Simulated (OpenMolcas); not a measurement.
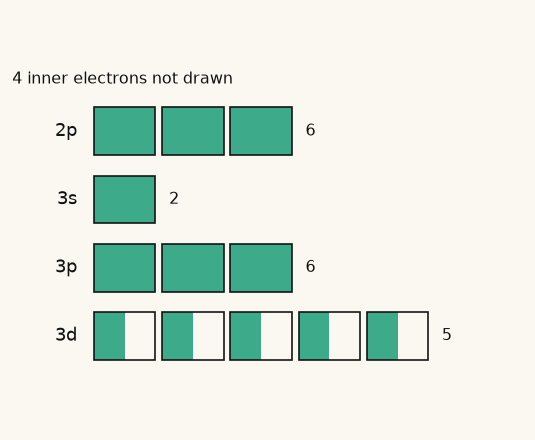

The outer shells of the leading configuration of the lowest level: a box for each of the 2l + 1 orbitals, shaded by the share of the shell that is filled, with the electron count at the right.

# Co⁴⁺: multiconfigurational calculation

System: Co⁴⁺, among 5 point charges of −1.6 e at 1.76 Å, square pyramid (C4v), axial distortion 1.19, whose field is part of the energies.
Method: state-averaged SS-CASPT2, IPEA shift 0.25, imaginary shift 0.1 hartree, closed shells 3s 3p correlated, active space 5 electrons in the shell 3d, basis ANO-RCC-VTZP, DKH2 scalar Hamiltonian, spin-orbit coupling by RASSI with atomic mean-field integrals (OpenMolcas).

**The input**
```
&GATEWAY
Coord
1

Co 0.0 0.0 0.0
Basis=ANO-RCC-VTZP
Group=NoSym
NoMove
AngMom=0.0 0.0 0.0
AMFI
XField
5 Angstrom 0
1.760000 0.000000 0.000000 -1.600000
0.000000 1.760000 0.000000 -1.600000
-1.760000 0.000000 0.000000 -1.600000
0.000000 -1.760000 0.000000 -1.600000
0.000000 0.000000 2.094400 -1.600000
&SEWARD
&RASSCF
FileOrb=start.orb
Symmetry=1
Spin=6
nActEl=5 0 0
Inactive=9
Ras2=5
CIRoot=1 1 1
SDav=1
CIMx=300
Iter=120 100
PrWF=0.3
OrbListing=Nothing
MaxOrb=0
>>> COPY $Project.JobIph JOB001
&RASSCF
FileOrb=start.orb
Symmetry=1
Spin=4
nActEl=5 0 0
Inactive=9
Ras2=5
CIRoot=24 24 1
SDav=24
CIMx=300
Iter=120 100
PrWF=0.3
OrbListing=Nothing
MaxOrb=0
>>> COPY $Project.JobIph JOB002
&RASSCF
FileOrb=start.orb
Symmetry=1
Spin=2
nActEl=5 0 0
Inactive=9
Ras2=5
CIRoot=75 75 1
SDav=75
CIMx=300
Iter=120 100
PrWF=0.3
OrbListing=Nothing
MaxOrb=0
>>> COPY $Project.JobIph JOB003
&RASSI
NrOfJobIphs=3 1 24 75
1
1 2 3 4 5 6 7 8 9 10 11 12 13 14 15 16 17 18 19 20 21 22 23 24
1 2 3 4 5 6 7 8 9 10 11 12 13 14 15 16 17 18 19 20 21 22 23 24 25 26 27
28 29 30 31 32 33 34 35 36 37 38 39 40 41 42 43 44 45 46 47 48 49 50 51
52 53 54 55 56 57 58 59 60 61 62 63 64 65 66 67 68 69 70 71 72 73 74 75
IphNames
JOB001
JOB002
JOB003
EJob
SpinOrbit
DIPRint=1.0
SOCoupling=1000.0
Subsets=2
Property=9
'ANGMOM' 1 'ANGMOM' 2 'ANGMOM' 3 'MLTPL  1' 1 'MLTPL  1' 2 'MLTPL  1' 3
'AMFI' 1 'AMFI' 2 'AMFI' 3
SOProperty=3
'ANGMOM' 1 'ANGMOM' 2 'ANGMOM' 3
>>> COPY JOB001 $Project.JobIph
&CASPT2
Multistate=1 1
Frozen=5
IPEA=0.25
Imaginary=0.1
MaxIter=60
WThr=0.0 0.3 0.05
PrWF=0.5
NoMix
>>> COPY JOB002 $Project.JobIph
&CASPT2
Multistate=24 1 2 3 4 5 6 7 8 9 10 11 12 13 14 15 16 17 18 19 20 21 22
23 24
NoMult
Frozen=5
IPEA=0.25
Imaginary=0.1
MaxIter=60
WThr=0.0 0.3 0.05
PrWF=0.5
NoMix
>>> COPY JOB003 $Project.JobIph
&CASPT2
Multistate=75 1 2 3 4 5 6 7 8 9 10 11 12 13 14 15 16 17 18 19 20 21 22
23 24 25 26 27 28 29 30 31 32 33 34 35 36 37 38 39 40 41 42 43 44 45 46
47 48 49 50 51 52 53 54 55 56 57 58 59 60 61 62 63 64 65 66 67 68 69 70
71 72 73 74 75
NoMult
Frozen=5
IPEA=0.25
Imaginary=0.1
MaxIter=60
WThr=0.0 0.3 0.05
PrWF=0.5
NoMix
```

The file start.orb holds starting orbitals from an earlier step. A driver script formed the levels outside the program, from RASSI's spin-orbit matrix and the CASPT2 energies (for multi-state variants, the effective Hamiltonian), averaged over the components of each term or state. The log and the time are those of the CASPT2 step.

Command:
```bash
OMP_NUM_THREADS=1 MOLCAS_MEM=1689 MOLCAS_PROJECT=a pymolcas a.inp > a.log  # once for each step of the input, in one work folder
```

**The program's output (extracts)**
```
--- CASPT2 ---
Orbital specifications:
      -----------------------

      Symmetry species                           1
                                                 a
      Frozen orbitals                            5
      Inactive orbitals                          4
      Active orbitals                            5
      Secondary orbitals                        45
      Deleted orbitals                           0
      Number of basis functions                 59
Type of calculation                        SS-CASPT2
      Fock operator                              state-specific
      IPEA shift                                 0.25
      Real shift                                 0.00
      Imaginary shift                            0.10
      The input orbitals will be transformed to quasi-canonical
Reference energy:       -1397.3651599996
      E2 (Non-variational):      -0.3349158029
      Shift correction:          -0.0000478309
      E2 (Variational):          -0.3349636339
      Total energy:           -1397.7001236334
      Residual norm:              0.0000006753
      Reference weight:           0.96582
      Contributions to the CASPT2 correlation energy
      Active & Virtual Only:         -0.0597145643
      One Inactive Excited:          -0.1770315112
      Two Inactive Excited:          -0.0981697275
::    CASPT2 Root  1     Total energy:  -1397.70012363
--- CASPT2 ---
Orbital specifications:
      -----------------------

      Symmetry species                           1
                                                 a
      Frozen orbitals                            5
      Inactive orbitals                          4
      Active orbitals                            5
      Secondary orbitals                        45
      Deleted orbitals                           0
      Number of basis functions                 59
Type of calculation                        SS-CASPT2
      Fock operator                              state-specific
      IPEA shift                                 0.25
      Real shift                                 0.00
      Imaginary shift                            0.10
      The input orbitals will be transformed to quasi-canonical
Reference energy:       -1397.1791709421
      E2 (Non-variational):      -0.3515303287
      Shift correction:          -0.0000557457
      E2 (Variational):          -0.3515860744
      Total energy:           -1397.5307570165
      Residual norm:              0.0000001671
      Reference weight:           0.96306
      Contributions to the CASPT2 correlation energy
      Active & Virtual Only:         -0.0685036450
      One Inactive Excited:          -0.1846601681
      Two Inactive Excited:          -0.0983665156
Reference energy:       -1397.1791709421
      E2 (Non-variational):      -0.3515303311
      Shift correction:          -0.0000557457
      E2 (Variational):          -0.3515860768
      Total energy:           -1397.5307570189
      Residual norm:              0.0000001671
      Reference weight:           0.96306
      Contributions to the CASPT2 correlation energy
      Active & Virtual Only:         -0.0685036482
      One Inactive Excited:          -0.1846601683
      Two Inactive Excited:          -0.0983665145
::    CASPT2 Root  1     Total energy:  -1397.53075702
::    CASPT2 Root  2     Total energy:  -1397.53075702
::    CASPT2 Root  3     Total energy:  -1397.52895575
::    CASPT2 Root  4     Total energy:  -1397.52470707
::    CASPT2 Root  5     Total energy:  -1397.52608780
::    CASPT2 Root  6     Total energy:  -1397.52577104
::    CASPT2 Root  7     Total energy:  -1397.52577104
::    CASPT2 Root  8     Total energy:  -1397.52381191
::    CASPT2 Root  9     Total energy:  -1397.52092528
::    CASPT2 Root 10     Total energy:  -1397.51138968
::    CASPT2 Root 11     Total energy:  -1397.51138968
::    CASPT2 Root 12     Total energy:  -1397.49186094
::    CASPT2 Root 13     Total energy:  -1397.49645221
::    CASPT2 Root 14     Total energy:  -1397.49338054
::    CASPT2 Root 15     Total energy:  -1397.48487307
::    CASPT2 Root 16     Total energy:  -1397.47906384
::    CASPT2 Root 17     Total energy:  -1397.47906384
::    CASPT2 Root 18     Total energy:  -1397.41022258
::    CASPT2 Root 19     Total energy:  -1397.40580366
::    CASPT2 Root 20     Total energy:  -1397.40580366
::    CASPT2 Root 21     Total energy:  -1397.40246704
::    CASPT2 Root 22     Total energy:  -1397.39519968
::    CASPT2 Root 23     Total energy:  -1397.39519969
::    CASPT2 Root 24     Total energy:  -1397.38972490
--- CASPT2 ---
Orbital specifications:
      -----------------------

      Symmetry species                           1
                                                 a
      Frozen orbitals                            5
      Inactive orbitals                          4
      Active orbitals                            5
      Secondary orbitals                        45
      Deleted orbitals                           0
      Number of basis functions                 59
Type of calculation                        SS-CASPT2
      Fock operator                              state-specific
      IPEA shift                                 0.25
      Real shift                                 0.00
      Imaginary shift                            0.10
      The input orbitals will be transformed to quasi-canonical
Reference energy:       -1397.0967005246
      E2 (Non-variational):      -0.3514303094
      Shift correction:          -0.0000538086
      E2 (Variational):          -0.3514841180
      Total energy:           -1397.4481846426
      Residual norm:              0.0000005282
      Reference weight:           0.96354
      Contributions to the CASPT2 correlation energy
      Active & Virtual Only:         -0.0667918962
      One Inactive Excited:          -0.1936888630
      Two Inactive Excited:          -0.0909495501
Reference energy:       -1397.0958101173
      E2 (Non-variational):      -0.3519729797
      Shift correction:          -0.0000543247
      E2 (Variational):          -0.3520273043
      Total energy:           -1397.4478374216
      Residual norm:              0.0000007024
      Reference weight:           0.96338
      Contributions to the CASPT2 correlation energy
      Active & Virtual Only:         -0.0668598643
      One Inactive Excited:          -0.1943536035
      Two Inactive Excited:          -0.0907595119
::    CASPT2 Root  1     Total energy:  -1397.44818464
::    CASPT2 Root  2     Total energy:  -1397.44783742
::    CASPT2 Root  3     Total energy:  -1397.44783742
::    CASPT2 Root  4     Total energy:  -1397.44576035
::    CASPT2 Root  5     Total energy:  -1397.44585871
::    CASPT2 Root  6     Total energy:  -1397.44487550
::    CASPT2 Root  7     Total energy:  -1397.44509860
::    CASPT2 Root  8     Total energy:  -1397.44509861
::    CASPT2 Root  9     Total energy:  -1397.44430314
::    CASPT2 Root 10     Total energy:  -1397.44299394
::    CASPT2 Root 11     Total energy:  -1397.44312550
::    CASPT2 Root 12     Total energy:  -1397.44290484
::    CASPT2 Root 13     Total energy:  -1397.44290484
::    CASPT2 Root 14     Total energy:  -1397.43401596
::    CASPT2 Root 15     Total energy:  -1397.42860344
::    CASPT2 Root 16     Total energy:  -1397.42860345
::    CASPT2 Root 17     Total energy:  -1397.42618644
::    CASPT2 Root 18     Total energy:  -1397.42326827
::    CASPT2 Root 19     Total energy:  -1397.41864209
::    CASPT2 Root 20     Total energy:  -1397.41844463
::    CASPT2 Root 21     Total energy:  -1397.41844463
::    CASPT2 Root 22     Total energy:  -1397.41635097
::    CASPT2 Root 23     Total energy:  -1397.41635097
::    CASPT2 Root 24     Total energy:  -1397.41059926
::    CASPT2 Root 25     Total energy:  -1397.40748267
::    CASPT2 Root 26     Total energy:  -1397.40298123
::    CASPT2 Root 27     Total energy:  -1397.40370157
::    CASPT2 Root 28     Total energy:  -1397.40370156
::    CASPT2 Root 29     Total energy:  -1397.40243384
::    CASPT2 Root 30     Total energy:  -1397.39937692
```

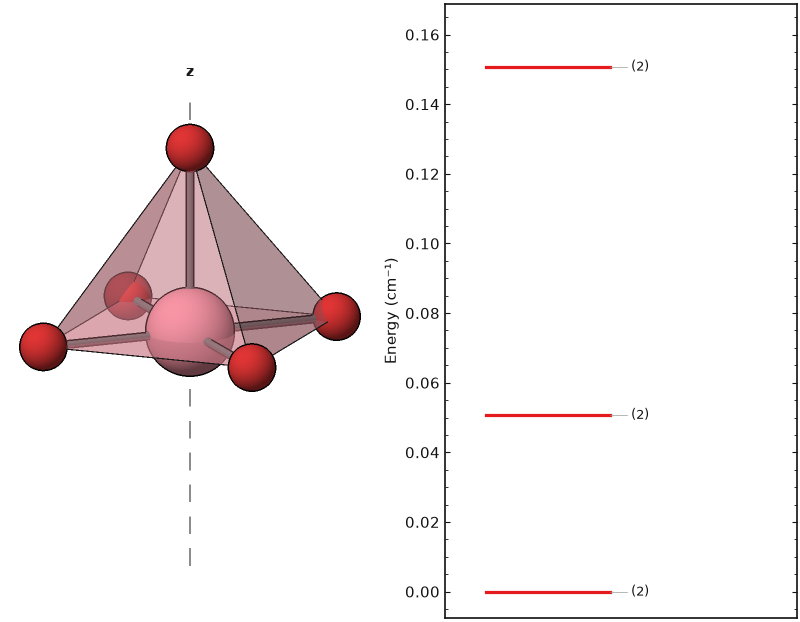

Co⁴⁺ (3d⁵) among 5 point charges of −1.6 e at 1.76 Å, arranged as: square pyramid (C4v), axial distortion 1.19, with its levels. Labels give the representation in O, Td, D4 or D3 as the site allows (double group for half-integer spin) where it could be assigned and, in brackets, the degeneracy; spin-free states, where drawn, share the zero of the spin-orbit levels. The ground level is a Kramers doublet, 100 % from states of spin multiplicity 6. Its principal g values are 2.00, 6.01 and 6.01, easy-plane. The next level lies at 0.051 cm⁻¹.

**Key numbers**

| quantity | value |
| --- | --- |
| outcome | converged |
| energy of the lowest spin-free term | −1397.70012 hartree |
| energy of the lowest spin-orbit level | −1397.70038 hartree |
| CASPT2 correlation energy | −0.3350 hartree |
| largest spread among components of a term | 0.0 cm⁻¹ |
| lowest reference weight | 0.955 |
| hardware | 1 CPU thread, shared host |
| wall time | 21 s |

**Remarks**

Caveats: point charges lack covalency, field too small at true ligand charges; small active space favours high spin, ground spin may be wrong.
